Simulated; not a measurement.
CdAu: single-point calculation

The run: single-point calculation of CdAu (2 atoms in the cell). Method and program: DFT r2SCAN, scalar-relativistic, plane waves, PAW, no spin polarisation.

The structure derives from a Materials Project entry.

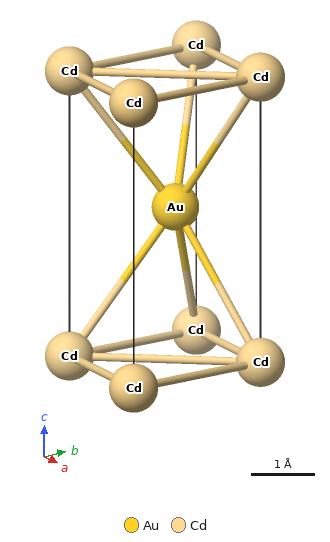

Fig. 1: The structure (ball-and-stick view of the cell of the calculation, seen slightly off an axis). An atom can appear more than once, as a periodic image.

Input
```yaml
crystal:
  lattice:
    - [3.0903319057, 0.0, 0.0]
    - [-1.5451659528, 2.6763059365, 0.0]
    - [0.0, 0.0, 4.601281797]
  atoms:
    - { symbol: Au, position: [0.3333333333, 0.6666666667, 0.5] }
    - { symbol: Cd, position: [0.0, 0.0, 0.0] }
basis:
  ecutwfc: 500
  ecutrho_ratio: 4
kpoints:
  mp_grid: { grid: [12, 12, 8] }
hamiltonian:
  xc: r2scan
scf:
  occupations: { method: gaussian, width: 0.05 }
output:
  forces: true
  stress: true
  eigenvalues: true
```

Command:
```bash
dft run input.yaml --threads 4 --pin off --max-ram 9216MiB --backend cpu --events-out ev --progress --plain --runs-dir out
```

Log
```
Engine: dft, aarch64-unknown-linux-gnu
Pseudopotentials: kind: paw
Pseudopotential: Au, paw, valence charge 19, recommended cutoff 500 eV (meta_gga), Au.paw
Pseudopotential: Cd, paw, valence charge 20, recommended cutoff 500 eV (meta_gga), Cd.paw
Functional definition: r2SCAN
  parameter k0 = 0.174
  parameter k1 = 0.065
  parameter a1 = 4.9479
  exchange = r2scan_x(k0 = k0, k1 = k1, a1 = a1)
  correlation = r2scan_c
Crystal: 2 atoms, lattice volume = 38.056 Å³
Basis set: ecut = 500 eV, 953 PW (Γ), exchange–correlation on 96×96×144 points (64 copies of the dense FFT grid, shifted against one another)
Bands: 24, of which v1, the nominal top of the filled ones, is band 20 counted from 1 (19 counted from 0)
Symmetry: 12 space group operations
Space group: P-6m2 (ITA 187), of the structure as read, at distance tolerance 3.4e-5 Å
k-points: 95 of 1152 (time reversal used)
Non-local potential: Au, projectors of the file, l = 0: 3, l = 1: 2, l = 2: 2, l = 3: 1
Non-local potential: Cd, projectors of the file, l = 0: 3, l = 1: 2, l = 2: 2, l = 3: 1
PAW form: soft (Blöchl's): semilocal exchange-correlation on the pseudo side does not see the compensation charge
PAW frozen core: Au, regenerated for the run's functional (the file was generated under x = pbe(κ = 0.804, μ = 0.2195149727645171), c = pbe(β = 0.06672455060314922))
PAW frozen core: Cd, regenerated for the run's functional (the file was generated under x = pbe(κ = 0.804, μ = 0.2195149727645171), c = pbe(β = 0.06672455060314922))
PAW one-centre angular grid: Au, 590 points (default); XC on 160 Gauss nodes
PAW one-centre angular grid: Cd, 590 points (default); XC on 160 Gauss nodes
Initial density: superposition of atomic densities (neutral atoms: chi_scale 0, normalization atom), corrected by the library's trained network
Initial wavefunctions: pseudopotential atomic-orbital guess
Functional: x = r2scan, c = r2scan; τ floored in thin density (d = 2e-4 eV/Å³)
SCF iter   1: F=—  HF=-21431.960506 eV  |F-HF|=—  |Δ(HF+E_count)|=         —  Δρ=1.28e-2  dr2=7.77e-2  dr2_τ=1.41e-2  ethr=1.77e-3  ⟨swp⟩=5.7  Hψ=8985  notcnv=0
preconditioner: auto → Kerker (q_TF=auto, 2.739 Å⁻¹)  [metal: Δε(μ)=0.053 eV  Ē_g=13.336 eV  σ=0.050 eV  W_gap=0.47  n_scr=22 (ndim 8)  ℏωp=28.9 eV  f_vac=0.000  D(μ)=0.83/eV (n_scr^D=2)]
SCF iter   2: F=—  HF=-21431.950338 eV  |F-HF|=—  |Δ(HF+E_count)|=   1.02e-2  Δρ=5.28e-3  dr2=1.24e-2  dr2_τ=1.82e-3  ethr=1.99e-4  ⟨swp⟩=2.0  Hψ=3562  notcnv=0  defer=37
SCF iter   3: F=—  HF=-21431.950258 eV  |F-HF|=—  |Δ(HF+E_count)|=   7.99e-5  Δρ=1.90e-3  dr2=1.18e-3  dr2_τ=7.90e-5  ethr=3.18e-5  ⟨swp⟩=2.0  Hψ=3135  notcnv=0  defer=37
SCF iter   4: F=—  HF=-21431.950649 eV  |F-HF|=—  |Δ(HF+E_count)|=   3.90e-4  Δρ=4.62e-4  dr2=6.68e-5  dr2_τ=4.47e-6  ethr=3.02e-6  ⟨swp⟩=2.0  Hψ=4099  notcnv=0  defer=37
SCF iter   5: F=—  HF=-21431.950715 eV  |F-HF|=—  |Δ(HF+E_count)|=   6.64e-5  Δρ=1.57e-4  dr2=1.60e-5  dr2_τ=4.55e-7  ethr=1.71e-7  ⟨swp⟩=2.1  Hψ=3326  notcnv=0  defer=37
SCF iter   6: F=—  HF=-21431.950723 eV  |F-HF|=—  |Δ(HF+E_count)|=   7.79e-6  Δρ=5.34e-5  dr2=9.08e-7  dr2_τ=5.85e-8  ethr=4.10e-8  ⟨swp⟩=2.0  Hψ=3274  notcnv=0  defer=37
SCF iter   7: F=—  HF=-21431.950724 eV  |F-HF|=—  |Δ(HF+E_count)|=   9.12e-7  Δρ=2.74e-5  dr2=3.30e-7  dr2_τ=1.41e-8  ethr=2.56e-10  ⟨swp⟩=7.5  Hψ=9607  notcnv=0
SCF iter   8: F=-21431.950724 eV  HF=-21431.950724 eV  |F-HF|=5.18e-9  |Δ(HF+E_count)|=   1.08e-7  Δρ=5.92e-6  dr2=1.32e-8  dr2_τ=9.04e-10  ethr=2.56e-10  ⟨swp⟩=3.3  Hψ=9163  notcnv=0
SCF 1 converged in 8 iterations: F = -21431.950724 eV  dr2 = 1.32e-8
  greatest PAW one-centre occupation: 1.003 electrons in one spin orbital (limit 2), on the Au atom at site 0 (counted from 0), in its partial waves of l = 0
```

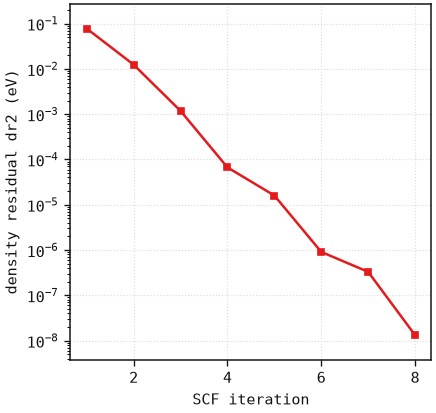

Fig. 2: Convergence of the self-consistent field: density residual dr2 against the SCF iteration. The residual falls at every step.

```
SCF converged after 8 iterations
Free energy (F): -21431.950724 eV
Harris-Foulkes:  -21431.950724 eV  (|F-HF|=5.18e-9)
Internal energy: -21431.949172 eV  (E = F + TS)
E sigma→0 (E₀):  -21431.949948 eV
Entropy (-TS):   -0.001552 eV (-0.776 meV/atom)
Fermi energy:    17.465142 eV
--- Per-component energies (eV) ---
  E_band       = -646.085677
  E_kinetic    = 1110.904422
  E_local      = -4602.139886  (includes V_loc(G=0)·N_el)
  E_nonlocal   = 108.449379
  E_hartree    = 2093.199809
  E_xc         = -387.227339
  E_vxc        = -554.125118  (∫ρ·V_xc dr)
  E_paw        = -13835.715415  (= ΣΔE_a)
  E_vpaw       = -934.122693  (= ΣTr[D̂ρ^β])
  E_aug_tail   = 0.000757  (compensation charges beyond the density's cutoff)
  E_vtau       = 38.554388  (kinetic-family band-sum trace: ∫τ·v_τ [+ j·A + Jᵃ·Aᵃ] dr)
  E_ewald      = -5918.679804
  E_core_change = -0.741094  (= ΣΔE_core)
  E_smearing   = -0.001552  (= −TS)
  E_closure    = -0.000000  (closes the sum)
  Σ components = -21431.950724   (vs F -21431.950724, Δ=0.00e0)
--- Forces (eV/Å), atoms counted from 1 ---
  atom   1  Au    -0.00000000     0.00000000     0.00000000
  atom   2  Cd     0.00000000    -0.00000000     0.00000000
  max |Σ_I F_I| component: 7.40e-17 eV/Å
--- Stress (GPa, compression-positive) ---
        0.113273       0.000000      -0.000000
       -0.000000       0.113273      -0.000000
       -0.000000      -0.000000      -1.581062
  P = ⅓ Tr σ = -0.4515 GPa (-4.515 kbar)
--- Band table (eV; the first three rows and the last of 95) ---
  k-point 0: bands = ["-90.3477", "-88.4672", "-48.6057", "-48.6057", "-48.5789", "-41.2826", "-41.1327", "-41.1327", "7.4703", "7.7954", "7.9137", "7.9137", "8.3868", "8.3868", "11.6509", "12.8469", "12.8469", "13.7971", "13.7971", "16.3894", "19.5691", "31.1392", "31.7290", "31.7290"]
  k-point 1: bands = ["-90.3477", "-88.4672", "-48.6057", "-48.6057", "-48.5789", "-41.2827", "-41.1327", "-41.1327", "7.4863", "7.9081", "7.9081", "7.9421", "8.3868", "8.3868", "11.6068", "12.8606", "12.8606", "13.7950", "13.7950", "15.3708", "20.8398", "31.0404", "31.7937", "31.7937"]
  k-point 2: bands = ["-90.3477", "-88.4672", "-48.6057", "-48.6057", "-48.5787", "-41.2831", "-41.1327", "-41.1327", "7.5214", "7.8957", "7.8957", "8.3799", "8.3856", "8.3856", "11.4446", "12.8969", "12.8969", "13.7866", "13.7866", "13.8429", "23.1616", "30.8489", "31.9718", "31.9718"]
  k-point 94: bands = ["-90.3445", "-88.4645", "-48.6300", "-48.6295", "-48.5746", "-41.2733", "-41.1879", "-41.1877", "7.7044", "7.9301", "8.0513", "8.1063", "8.1952", "12.2775", "12.2802", "12.6756", "13.0138", "13.5809", "18.3340", "19.2430", "20.4858", "20.7469", "20.7867", "22.0152"]
```

Summary

| quantity | value |
| --- | --- |
| outcome | converged |
| space group (tolerance 0.01 Å) | P-6m2 (187) |
| electrons treated | 39 |
| free energy | −21431.9507 eV |
| Fermi energy | 17.465 eV |
| gap on the k-point mesh | none (metallic) |
| pressure | −0.45 GPa |
| largest force (length of the vector) | under 0.001 eV/Å |
| hardware | 4 threads of Arm Neoverse N1, 24 GiB of memory available, shared host |
| wall time | 7.6 s (CPU time 29 s) |
| peak memory | 0.51 GiB |

Spin–orbit coupling is left out, which matters for Au.
